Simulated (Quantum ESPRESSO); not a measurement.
# Collinear magnetic orders of BaCoSO with Quantum ESPRESSO

Does BaCoSO prefer parallel or opposed moments?

Method: PBEsol; plane waves with GBRV 1.5 PBEsol potentials, no spin-orbit coupling, in Quantum ESPRESSO 7.5.

**What experiment says.**

For BaCoSO, orthorhombic, BaZnSO type (powder from earlier work), “Magnetic and Electronic Properties of Single-Crystalline BaCoSO” (2019, arxiv:1911.03076) quotes earlier work: moment (Co ordered moment, earlier neutron powder diffraction) 2.75 ± 0.02 μB [Literature value quoted for comparison; measurement temperature not stated; this work's …].

### 1. Set-up

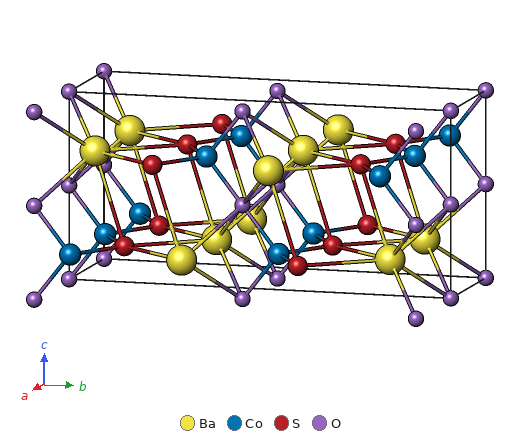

The cell as given, slightly off an axis (barium yellow, cobalt blue, sulfur red, oxygen purple). 2×1×1 cells are drawn. This picture shows the conventional cell, with its axes. Some periodic images of atoms are drawn too.

Coordinates:

```cif
data_structure
_symmetry_space_group_name_H-M 'Cmcm'
_symmetry_Int_Tables_number 63
_cell_length_a 4.0354
_cell_length_b 12.9138
_cell_length_c 6.1795
_cell_angle_alpha 90.000
_cell_angle_beta 90.000
_cell_angle_gamma 90.000
_cell_volume 322.03
loop_
_atom_site_label
_atom_site_type_symbol
_atom_site_symmetry_multiplicity
_atom_site_Wyckoff_symbol
_atom_site_fract_x
_atom_site_fract_y
_atom_site_fract_z
_atom_site_occupancy
Ba1 Ba 4 c 0.50000 0.88638 0.25000 1
Co1 Co 4 c 0.50000 0.59436 0.25000 1
S1 S 4 c 0.00000 0.69043 0.25000 1
O1 O 4 a 0.00000 0.00000 0.50000 1
```

The cell comes from Materials Project 2023-11-01, a database of computed structures, and need not be the stable phase.

### 2. Start 1: ferro ++

The signs are those of the starting moments on the seeded atoms, the atoms that are given a moment.

pw.in

```
&CONTROL
  calculation = 'scf'
  prefix = 'pwscf'
  outdir = './tmp'
  pseudo_dir = './pseudo'
  disk_io = 'nowf'
/
&SYSTEM
  ibrav = 0
  nat = 8
  ntyp = 4
  ecutwfc = 40
  ecutrho = 280
  nbnd = 54
  occupations = 'smearing'
  smearing = 'fd'
  degauss = 0.00367493
  nspin = 2
  starting_magnetization(1) = 0
  starting_magnetization(2) = 0.1765
  starting_magnetization(3) = 0
  starting_magnetization(4) = 0
/
&ELECTRONS
  conv_thr = 1.6d-08
  electron_maxstep = 150
  mixing_beta = 0.3
/
ATOMIC_SPECIES
Ba    137.3270 ba_pbesol_v1.uspp.F.UPF
Co     58.9332 co_pbesol_v1.2.uspp.F.UPF
S      32.0600 s_pbesol_v1.4.uspp.F.UPF
O      15.9990 o_pbesol_v1.2.uspp.F.UPF
CELL_PARAMETERS angstrom
   2.0177100000   -6.4568970000    0.0000000000
   2.0177100000    6.4568970000    0.0000000000
   0.0000000000    0.0000000000    6.1795440000
ATOMIC_POSITIONS crystal
Ba      0.6136220000    0.3863780000    0.2500000000
Ba      0.3863780000    0.6136220000    0.7500000000
Co      0.9056390000    0.0943610000    0.2500000000
Co      0.0943610000    0.9056390000    0.7500000000
S       0.3095670000    0.6904330000    0.2500000000
S       0.6904330000    0.3095670000    0.7500000000
O       0.0000000000    0.0000000000    0.5000000000
O       0.0000000000    0.0000000000    0.0000000000
K_POINTS automatic
6 6 6 0 0 0
```

Launch:

```bash
$ OMP_NUM_THREADS=1 mpirun -n 4 pw.x -nk 4 -in pw.in > pw.out
```

The log of the run:

```text
Program PWSCF v.7.5 starts

     Message from routine setup:
     using ibrav=0 with symmetry is DISCOURAGED, use correct ibrav instead

     K-points division:     npool     =       4
     Subspace diagonalization in iterative solution of the eigenvalue problem:

     G-vector sticks info
     --------------------
     sticks:   dense  smooth     PW     G-vecs:    dense   smooth      PW
     Sum        2077    1187    379                85979    37137    6833

     Using Slab Decomposition

     bravais-lattice index     =            0
     lattice parameter (alat)  =      12.7836  a.u.
     unit-cell volume          =    1086.5898 (a.u.)^3
     number of atoms/cell      =            8
     number of atomic types    =            4
     number of electrons       =        78.00
     number of Kohn-Sham states=           54
     kinetic-energy cutoff     =      40.0000  Ry
     charge density cutoff     =     280.0000  Ry
     scf convergence threshold =      1.6E-08
     mixing beta               =       0.3000
     number of iterations used =            8  plain     mixing
     Exchange-correlation= SLA  PW   PSX  PSC
                           (   1   4  10   8   0   0   0)

     celldm(1)=  12.783641  celldm(2)=   0.000000  celldm(3)=   0.000000
     celldm(4)=   0.000000  celldm(5)=   0.000000  celldm(6)=   0.000000

     crystal axes: (cart. coord. in units of alat)
               a(1) = (   0.298266  -0.954483   0.000000 )
               a(2) = (   0.298266   0.954483   0.000000 )
               a(3) = (   0.000000   0.000000   0.913484 )

     reciprocal axes: (cart. coord. in units 2 pi/alat)
               b(1) = (  1.676359 -0.523844  0.000000 )
               b(2) = (  1.676359  0.523844 -0.000000 )
               b(3) = ( -0.000000  0.000000  1.094710 )

     PseudoPot. # 1 for Ba read from file:
     ba_pbesol_v1.uspp.F.UPF
     Pseudo is Ultrasoft + core correction, Zval = 10.0
     Generated by new atomic code, or converted to UPF format
     Using radial grid of  907 points,  7 beta functions with:
                l(1) =   0
                l(2) =   0
                l(3) =   1
                l(4) =   1
                l(5) =   2
                l(6) =   2
                l(7) =   3
     Q(r) pseudized with  6 coefficients,  rinner =    1.700   1.700   1.700
                                                       1.700   1.700   1.700
                                                       1.700

     PseudoPot. # 2 for Co read from file:
     co_pbesol_v1.2.uspp.F.UPF
     Pseudo is Ultrasoft + core correction, Zval = 17.0
     Generated by new atomic code, or converted to UPF format
     Using radial grid of  863 points,  6 beta functions with:
                l(1) =   0
                l(2) =   0
                l(3) =   1
                l(4) =   1
                l(5) =   2
                l(6) =   2
     Q(r) pseudized with  8 coefficients,  rinner =    1.200   1.200   1.200
                                                       1.200   1.200

     PseudoPot. # 3 for S  read from file:
     s_pbesol_v1.4.uspp.F.UPF
     Pseudo is Ultrasoft + core correction, Zval =  6.0
     Generated by new atomic code, or converted to UPF format
     Using radial grid of  907 points,  6 beta functions with:
                l(1) =   0
                l(2) =   0
                l(3) =   1
                l(4) =   1
                l(5) =   2
                l(6) =   2
     Q(r) pseudized with  8 coefficients,  rinner =    1.300   1.300   1.300
                                                       1.300   1.300

     PseudoPot. # 4 for O  read from file:
     o_pbesol_v1.2.uspp.F.UPF
     Pseudo is Ultrasoft + core correction, Zval =  6.0
     Generated by new atomic code, or converted to UPF format
     Using radial grid of  737 points,  5 beta functions with:
                l(1) =   0
                l(2) =   0
                l(3) =   1
                l(4) =   1
                l(5) =   2
     Q(r) pseudized with  8 coefficients,  rinner =    0.900   0.900   0.900
                                                       0.900   0.900

     atomic species   valence    mass     pseudopotential
     Ba               10.00   137.32700     Ba( 1.00)
     Co               17.00    58.93320     Co( 1.00)
     S                 6.00    32.06000     S ( 1.00)
     O                 6.00    15.99900     O ( 1.00)

     Starting magnetic structure
     atomic species   magnetization
     Ba              0.000
     Co              0.176
     S               0.000
     O               0.000

      8 Sym. Ops., with inversion, found ( 4 have fractional translation)

   Cartesian axes

     site n.     atom                  positions (alat units)
         1        Ba     tau(   1) = (   0.2982655  -0.2169005   0.2283709  )
         2        Ba     tau(   2) = (   0.2982655   0.2169005   0.6851127  )
         3        Co     tau(   3) = (   0.2982655  -0.7743510   0.2283709  )
         4        Co     tau(   4) = (   0.2982655   0.7743510   0.6851127  )
         5        S      tau(   5) = (   0.2982655   0.3635301   0.2283709  )
         6        S      tau(   6) = (   0.2982655  -0.3635301   0.6851127  )
         7        O      tau(   7) = (   0.0000000   0.0000000   0.4567418  )
         8        O      tau(   8) = (   0.0000000   0.0000000   0.0000000  )

     number of k points=    52  Fermi-Dirac smearing, width (Ry)=  0.0037
                       cart. coord. in units 2pi/alat
        k(    1) = (   0.0000000   0.0000000   0.0000000), wk =   0.0046296
        k(    2) = (   0.0000000   0.0000000   0.1824517), wk =   0.0092593
        k(    3) = (   0.0000000   0.0000000   0.3649035), wk =   0.0092593
        k(    4) = (   0.0000000   0.0000000  -0.5473552), wk =   0.0046296
        k(    5) = (   0.2793931   0.0873073   0.0000000), wk =   0.0185185
        [... 47 further k-points ...]

     Dense  grid:    85979 G-vectors     FFT dimensions: (  72,  72,  64)

     Smooth grid:    37137 G-vectors     FFT dimensions: (  54,  54,  48)

     Check: negative core charge=   -0.000013
     Generating pointlists ...
     new r_m :   0.1789 (alat units)  2.2874 (a.u.) for type    1
     new r_m :   0.1200 (alat units)  1.5338 (a.u.) for type    2
     new r_m :   0.1444 (alat units)  1.8464 (a.u.) for type    3
     new r_m :   0.1200 (alat units)  1.5338 (a.u.) for type    4

     Initial potential from superposition of free atoms

     starting charge      75.9723, renormalised to      78.0000

     negative rho (up, down):  9.869E-02 9.870E-02
     Starting wfcs are   68 randomized atomic wfcs

     Self-consistent Calculation

     iteration #  1     ecut=    40.00 Ry     beta= 0.30
     Davidson diagonalization with overlap
     ethr =  1.00E-02,  avg # of iterations =  3.2

     negative rho (up, down):  9.387E-02 9.244E-02

     total energy              =    -845.49271855 Ry
     estimated scf accuracy    <      11.86108820 Ry

     total magnetization       =     6.47 Bohr mag/cell
     absolute magnetization    =     7.66 Bohr mag/cell

     iteration #  2     ecut=    40.00 Ry     beta= 0.30
     Davidson diagonalization with overlap
     ethr =  1.00E-02,  avg # of iterations =  2.8

     negative rho (up, down):  9.296E-02 9.169E-02

     total energy              =    -848.28076308 Ry
     estimated scf accuracy    <      24.46376189 Ry

     total magnetization       =     0.65 Bohr mag/cell
     absolute magnetization    =     0.71 Bohr mag/cell

     iteration #  3     ecut=    40.00 Ry     beta= 0.30
     Davidson diagonalization with overlap
     ethr =  1.00E-02,  avg # of iterations =  2.0

     negative rho (up, down):  9.209E-02 9.100E-02

     total energy              =    -849.86622653 Ry
     estimated scf accuracy    <       0.67615965 Ry

     total magnetization       =     5.46 Bohr mag/cell
     absolute magnetization    =     5.48 Bohr mag/cell

     [... further iterations left out ...]

     iteration # 12     ecut=    40.00 Ry     beta= 0.30
     Davidson diagonalization with overlap
     ethr =  7.02E-09,  avg # of iterations =  2.0

     negative rho (up, down):  8.828E-02 8.815E-02

     total energy              =    -849.91919014 Ry
     estimated scf accuracy    <       0.00000064 Ry

     total magnetization       =     6.00 Bohr mag/cell
     absolute magnetization    =     6.11 Bohr mag/cell

     iteration # 13     ecut=    40.00 Ry     beta= 0.30
     Davidson diagonalization with overlap
     ethr =  8.16E-10,  avg # of iterations =  3.2

     negative rho (up, down):  8.828E-02 8.816E-02

     total energy              =    -849.91919042 Ry
     estimated scf accuracy    <       0.00000017 Ry

     total magnetization       =     6.00 Bohr mag/cell
     absolute magnetization    =     6.11 Bohr mag/cell

     iteration # 14     ecut=    40.00 Ry     beta= 0.30
     Davidson diagonalization with overlap
     ethr =  2.21E-10,  avg # of iterations =  2.1

     negative rho (up, down):  8.829E-02 8.816E-02

     total energy              =    -849.91919046 Ry
     estimated scf accuracy    <       0.00000004 Ry

     total magnetization       =     6.00 Bohr mag/cell
     absolute magnetization    =     6.11 Bohr mag/cell

     iteration # 15     ecut=    40.00 Ry     beta= 0.30
     Davidson diagonalization with overlap
     ethr =  5.20E-11,  avg # of iterations =  3.1

     negative rho (up, down):  8.829E-02 8.816E-02

     Magnetic moment per site  (integrated on atomic sphere of radius R)
     atom   1 (R=0.179)  charge=  7.0452  magn= -0.0031
     atom   2 (R=0.179)  charge=  7.0452  magn= -0.0031
     atom   3 (R=0.120)  charge= 14.2450  magn=  2.2471
     atom   4 (R=0.120)  charge= 14.2450  magn=  2.2471
     atom   5 (R=0.144)  charge=  3.9732  magn=  0.1589
     atom   6 (R=0.144)  charge=  3.9732  magn=  0.1589
     atom   7 (R=0.120)  charge=  5.3028  magn=  0.3068
     atom   8 (R=0.120)  charge=  5.3028  magn=  0.3068

     End of self-consistent calculation

     Number of k-points >= 100: set verbosity='high' to print the bands.

     the Fermi energy is     9.0435 ev

!    total energy              =    -849.91919049 Ry
     estimated scf accuracy    <       0.00000001 Ry
     smearing contrib. (-TS)   =      -0.00297318 Ry
     internal energy E=F+TS    =    -849.91621730 Ry

     The total energy is F=E-TS. E is the sum of the following terms:
     one-electron contribution =    -609.10130450 Ry
     hartree contribution      =     338.61620160 Ry
     xc contribution           =    -150.93311719 Ry
     ewald contribution        =    -428.49799722 Ry

     total magnetization       =     6.00 Bohr mag/cell
     absolute magnetization    =     6.11 Bohr mag/cell

     convergence has been achieved in  15 iterations

=------------------------------------------------------------------------------=
   JOB DONE.
=------------------------------------------------------------------------------=
```

The job ended after 6.8 min (4 MPI ranks of Intel Xeon Platinum 8488C (Sapphire Rapids), shared host; peak memory 1.5 GiB; 27 min of CPU time).

Spin moment in the atom's sphere by atom:

| atom | spin moment in the atom's sphere (μB) |
| --- | --- |
| Ba1 | 0.00 |
| Ba2 | 0.00 |
| Co3 | 2.25 |
| Co4 | 2.25 |
| S5 | 0.16 |
| S6 | 0.16 |
| O7 | 0.31 |
| O8 | 0.31 |

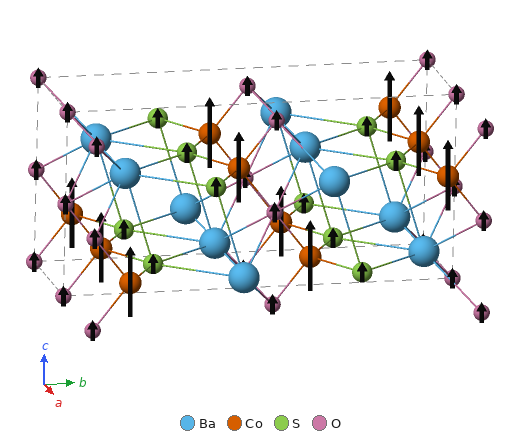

Spin moment in the atom's sphere as arrows, the longest 2.25 μB. Up and down stand for the sign. Arrows give size and sign along the axis of quantisation, drawn up and down the page. Each arrow also spans its atom, so small moments look longer than they are. 2×1×1 conventional cells are drawn. Some periodic images of atoms are drawn too.

Read from the output:

| Quantity | Value |
| --- | --- |
| smearing term TS | 0.04045 eV |
| magnetization | 5.999 μB |
| absolute magnetization | 6.111 μB |
| final state | ferromagnetic |

(Part 1 of 2 ends here.)

[Logs and program files are shortened in this print: banners, set-up blocks, solver, clock and traceback lines can be left out without a mark of their own.]

[Logs are printed without paths, hosts, clocks, repeated set-up lines and the standing remarks that a program may print on its own settings, such as how far it seeks lower states.]

[Hosts, paths, dates, database ids (printed as entryN), source tags and the programs' standing remarks are cut or masked in the printed files.]

[Where a cell is said to come from a database of computed structures, the database is the Materials Project.]
